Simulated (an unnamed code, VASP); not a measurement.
# SiO2: VASP beside the unnamed code

One calculation is typed for both programs; each brings its own data sets and cutoff. How far apart do they land?

Program: the unnamed code. Level of theory: plane waves, with VASP 6.6.1 beside it; zone-centre phonons at LDA and single point at HSE06. Results are calculated unless marked as measured.

### Step 1. Starting point

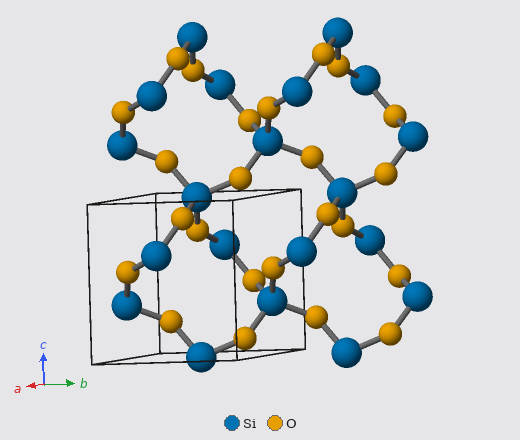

The starting structure, seen slightly off an axis (silicon blue, oxygen orange). 1×2×2 cells are drawn. Some periodic images of atoms are drawn too.

### Step 2. The unnamed code: zone-centre phonons, LDA

The unnamed code runs on its default PAW (the set named soft_2) files.

Second derivatives magnify differences that forces hide, and they need a tight electronic threshold.

input.yaml

```yaml
crystal:
  lattice:
    - [4.8732749174, 0.0, 0.0]
    - [-2.4366374587, 4.2203798857, 0.0]
    - [0.0, 0.0, 5.3737381189]
  atoms:
    - { symbol: Si, position: [0.4647579467, 0.0, 0.333333333] }
    - { symbol: Si, position: [0.0, 0.4647579467, 0.666666667] }
    - { symbol: Si, position: [0.5352420533, 0.5352420533, 0.0] }
    - { symbol: O, position: [0.4115043698, 0.2760296361, 0.2209321874] }
    - { symbol: O, position: [0.7239703639, 0.1354747336, 0.5542655204] }
    - { symbol: O, position: [0.8645252664, 0.5884956302, 0.8875988544] }
    - { symbol: O, position: [0.2760296361, 0.4115043698, 0.7790678126] }
    - { symbol: O, position: [0.1354747336, 0.7239703639, 0.4457344796] }
    - { symbol: O, position: [0.5884956302, 0.8645252664, 0.1124011456] }
hamiltonian:
  xc: lda
  pseudopotentials: { kind: paw }
kpoints:
  mp_grid: { grid: [5, 5, 4] }
scf:
  occupations: { method: fixed }
phonons:
  method: dfpt
  qpoints: [[0, 0, 0]]
  dielectric: true
  rigid_motions: translations
```

The run is started by

```bash
$ dft run input.yaml --threads 4 --pin off --max-ram 9216MiB --backend cpu --events-out ev --progress --plain --runs-dir out
```

Numbers of over 12 decimals in the logs are rounded to 6 here.

The program printed:

```text
Engine: dft, aarch64-unknown-linux-gnu
Pseudopotentials: kind: paw
Pseudopotential: Si, paw, valence charge 4, recommended cutoff 420 eV (normal), Si.paw
Pseudopotential: O, paw, valence charge 6, recommended cutoff 420 eV (normal), O.paw
Functional definition: SPW92
  exchange = slater_x
  correlation = pw_c
Crystal: 9 atoms, lattice volume = 110.522 Å³
Basis set: ecut = 420 eV, 2171 PW (Γ), exchange–correlation on 72×72×72 points (8 copies of the dense FFT grid, shifted against one another)
Bands: 33, of which v1, the nominal top of the filled ones, is band 24 counted from 1 (23 counted from 0)
Symmetry: 6 space group operations
k-points: 51 of 100 (irreducible under 1 space group operation, time reversal used)
Non-local potential: Si, projectors of the file, l = 0: 2, l = 1: 2, l = 2: 2
Non-local potential: O, projectors of the file, l = 0: 2, l = 1: 2, l = 2: 1
PAW form: soft (Blöchl's): semilocal exchange-correlation on the pseudo side does not see the compensation charge
PAW frozen core: Si, regenerated for the run's functional, and the local potential with it (the file was generated under x = pbe(κ = 0.804, μ = 0.219515), c = pbe(β = 0.066725))
PAW frozen core: O, regenerated for the run's functional, and the local potential with it (the file was generated under x = pbe(κ = 0.804, μ = 0.219515), c = pbe(β = 0.066725))
PAW one-centre angular grid: Si, 110 points (default); XC on 64 Gauss nodes
PAW one-centre angular grid: O, 110 points (default); XC on 64 Gauss nodes
Initial density: superposition of atomic densities (neutral atoms: chi_scale 0, normalization atom), corrected by the library's trained network
Initial wavefunctions: pseudopotential atomic-orbital guess
Functional: x = slater, c = lda
SCF iter   1: F=—  HF=-5168.217259 eV  |F-HF|=—  |Δ(HF+E_count)|=         —  Δρ=1.40e-2  dr2=1.94e-1  ethr=1.77e-3  ⟨swp⟩=5.0  Hψ=7676  notcnv=0  defer=328
preconditioner: auto → Resta (q_TF=auto, 2.374 Å⁻¹)  ε∞=3.2  [insulator: Δε(μ)=5.659 eV  Ē_g=16.609 eV  n_scr=22 (ndim 8)  ℏωp=24.5 eV  f_vac=0.098  ε∞_Penn≈3.2]
SCF iter   2: F=—  HF=-5168.161904 eV  |F-HF|=—  |Δ(HF+E_count)|=   5.54e-2  Δρ=3.70e-3  dr2=5.58e-3  ethr=4.05e-4  ⟨swp⟩=2.1  Hψ=3012  notcnv=0  defer=356
SCF iter   3: F=—  HF=-5168.160496 eV  |F-HF|=—  |Δ(HF+E_count)|=   1.41e-3  Δρ=1.73e-3  dr2=2.07e-3  ethr=1.16e-5  ⟨swp⟩=2.1  Hψ=2548  notcnv=0  defer=356
SCF iter   4: F=—  HF=-5168.159945 eV  |F-HF|=—  |Δ(HF+E_count)|=   5.51e-4  Δρ=1.60e-4  dr2=3.33e-5  ethr=4.32e-6  ⟨swp⟩=3.0  Hψ=2550  notcnv=0  defer=356
SCF iter   5: F=—  HF=-5168.159960 eV  |F-HF|=—  |Δ(HF+E_count)|=   1.53e-5  Δρ=2.75e-5  dr2=6.75e-7  ethr=6.94e-8  ⟨swp⟩=3.0  Hψ=2821  notcnv=0  defer=231
SCF iter   6: F=—  HF=-5168.159960 eV  |F-HF|=—  |Δ(HF+E_count)|=   1.46e-7  Δρ=5.26e-6  dr2=2.55e-8  ethr=1.41e-9  ⟨swp⟩=3.0  Hψ=2999  notcnv=0  defer=153
SCF iter   7: F=—  HF=-5168.159960 eV  |F-HF|=—  |Δ(HF+E_count)|=   2.74e-8  Δρ=9.63e-7  dr2=1.13e-9  ethr=5.31e-11  ⟨swp⟩=2.9  Hψ=2480  notcnv=0  defer=153
SCF iter   8: F=-5168.159960 eV  HF=-5168.159960 eV  |F-HF|=1.36e-11  |Δ(HF+E_count)|=  9.44e-10  Δρ=1.66e-7  dr2=2.88e-11  ethr=1.00e-12  ⟨swp⟩=16.0  Hψ=11696  notcnv=0
SCF 1 converged in 8 iterations: F = -5168.159960 eV  dr2 = 2.88e-11
  greatest PAW one-centre occupation: 0.858 electrons in one spin orbital (limit 2), on the O atom at site 8 (counted from 0), in its partial waves of l = 0
NSCF: frozen V_eff on 8 k-points
DFPT response loops at Γ: preconditioner auto → none (the input reference at scf.mixing.eps_inf says where Resta's filter doesn't serve); β = 0.50; Broyden in place of MSR1
SCF converged after 8 iterations
Free energy (F): -5168.159960 eV
Harris-Foulkes:  -5168.159960 eV  (|F-HF|=1.36e-11)
Internal energy: -5168.159960 eV  (E = F + TS)
E sigma→0 (E₀):  -5168.159960 eV
Fermi energy:    2.410715 eV
--- Per-component energies (eV) ---
  E_band       = -207.637111
  E_kinetic    = 1201.721601
  E_local      = -2888.203668  (includes V_loc(G=0)·N_el)
  E_nonlocal   = 376.604618
  E_hartree    = 1022.980476
  E_xc         = -602.711907
  E_vxc        = -705.366228  (∫ρ·V_xc dr)
  E_paw        = -2349.005925  (= ΣΔE_a)
  E_vpaw       = -238.370349  (= ΣTr[D̂ρ^β])
  E_aug_tail   = 0.015922  (compensation charges beyond the density's cutoff)
  E_ewald      = -1930.395599
  E_core_change = 0.834521  (= ΣΔE_core)
  E_smearing   = -0.000000  (= −TS)
  E_closure    = 0.000000  (closes the sum)
  Σ components = -5168.159960   (vs F -5168.159960, Δ=0.00e0)
--- Band table (eV; the first three rows and the last of 51) ---
  k-point 0: bands = [... 20 lower, 1.3791, 1.5815, 2.1322, 2.1322, 8.2248, 11.4650, 11.4650, 12.1057, ... 5 higher]
  k-point 1: bands = [... 20 lower, 1.2904, 1.7560, 2.2282, 2.3118, 8.8376, 11.3019, 11.4439, 11.5052, ... 5 higher]
  k-point 2: bands = [... 20 lower, 1.1508, 2.1339, 2.1339, 2.3521, 10.2014, 10.2014, 11.2181, 11.8872, ... 5 higher]
  k-point 50: bands = [... 20 lower, 1.4321, 1.6235, 2.0404, 2.3064, 10.1441, 11.4584, 11.8713, 12.0953, ... 5 higher]
--- Phonons (Γ-DFPT): 6 representative perturbations + reference, on 51 of 100 k-points (Σ response iterations 22) ---
  k mesh reduced under 1 symmetry operation, with k and −k counted as one. Each operation leaves every solved perturbation unchanged. A smaller set is not considered because the run solves the response to a homogeneous field
  ASR residual: 3.843e-5 → 0.000e0 eV/Å²; symmetrization residual: 2.851e-6 eV/Å²
  ASR residual per site (eV/Å²): 3.84e-5 3.84e-5 3.84e-5 3.36e-5 3.04e-5 3.79e-5 3.79e-5 3.36e-5 3.04e-5
  Γ frequencies (cm⁻¹): 0.00 0.00 0.00 131.41 131.41 224.18 256.28 256.28 337.45 341.44 374.60 374.60 434.43 434.43 455.26 482.28 690.27 690.27 766.99 791.20 791.20 1057.87 1057.87 1068.08 1073.05 1141.58 1141.58
  ε∞ (high-frequency dielectric tensor):
        2.523249     0.000000     0.000000
       -0.000000     2.523249     0.000000
       -0.000000     0.000000     2.557281
  ε⁰ (static dielectric tensor: ions relaxed, cell fixed):
        4.672990     0.000000     0.000000
        0.000000     4.672990     0.000000
        0.000000     0.000000     4.883569
  ε⁰ − ε∞ (ionic part):
        2.149741     0.000000     0.000000
        0.000000     2.149741     0.000000
        0.000000     0.000000     2.326289
  softest optical mode at Γ: 131.41 cm⁻¹; the repairs (sum rule, projections) moved no ω² at Γ by more than (1.44 cm⁻¹)²
  Born effective charges Z* (e; rows j = field, columns β = displacement):
    site 0:
         3.00224    0.00000    0.00000
        -0.00000    3.64543    0.32019
        -0.00000   -0.27694    3.45031
    site 1:
         3.48463    0.27851   -0.27730
         0.27851    3.16303   -0.16010
         0.23984    0.13847    3.45031
    site 2:
         3.48463   -0.27851    0.27730
        -0.27851    3.16303   -0.16010
        -0.23984    0.13847    3.45031
    site 3:
        -1.31332    0.50611   -0.31638
         0.44975   -2.01052    0.70113
        -0.24965    0.74415   -1.72515
    site 4:
        -1.42232   -0.51268   -0.44901
        -0.56904   -1.90152   -0.62456
        -0.51963   -0.58828   -1.72515
    site 5:
[...]
site 6:
[...]
site 7:
[...]
site 8:
[...]
Z* charge neutrality: 9.587e-6 e pre-enforcement
  k-mesh period / interband length: 21.5 Å / 0.98 Å = 21.90 at k = (0.0000, 0.0000, 0.0000), direct gap 6.093 eV — 14 or more, which is no proof of convergence
  optical modes at Γ without the LO–TO term, one row a degenerate level:
      ω (cm⁻¹)  modes    IR ((D/Å)²/amu)
[...]
optical modes at Γ + LO–TO along q̂ = [1.0000, 0.0000, 0.0000]:
      ω (cm⁻¹)  modes    IR ((D/Å)²/amu)
[...]
optical modes at Γ + LO–TO along q̂ = [0.0000, 1.0000, 0.0000]:
      ω (cm⁻¹)  modes    IR ((D/Å)²/amu)
[...]
optical modes at Γ + LO–TO along q̂ = [0.0000, 0.0000, 1.0000]:
      ω (cm⁻¹)  modes    IR ((D/Å)²/amu)
[...]
530.48      1             4.6412
        690.27      2             1.6433
        784.57      1             2.5300
        791.20      2             6.9970
       1057.87      2            81.4767
       1073.05      1             0.0000
       1141.58      2             1.8466
       1226.93      1            52.4087
--- Phonons (arbitrary-q DFPT): 1 explicit q-point ---
  q = [0, 0, 0] (of the zone-centre solve; hermiticity 1.06e-7, symmetrization 7.16e-9): -0.00 -0.00 -0.00 131.41 131.41 224.18 256.28 256.28 337.45 341.44 374.60 374.60 434.43 434.43 455.26 482.28 690.27 690.27 766.99 791.20 791.20 1057.87 1057.87 1068.08 1073.05 1141.58 1141.58
  sum rule: each row above includes the acoustic sum rule's correction from the zone centre's row sums; it moved no ω² by more than (0.81 cm⁻¹)²
```

The job ended after 57 s (4 threads of Arm Neoverse V1, shared host; peak memory 0.96 GiB; 3.6 min of CPU time).

[end of part 1 of 4]

[Lines on the potential files, build, host, timing and source positions are cut from VASP's logs without a mark.]

[Logs are printed without paths, hosts, clocks, repeated set-up lines and the standing remarks that a program may print on its own settings, such as how far it seeks lower states.]

[Hosts, paths, dates, database ids (printed as entryN), source tags and the programs' standing remarks are cut or masked in the printed files.]
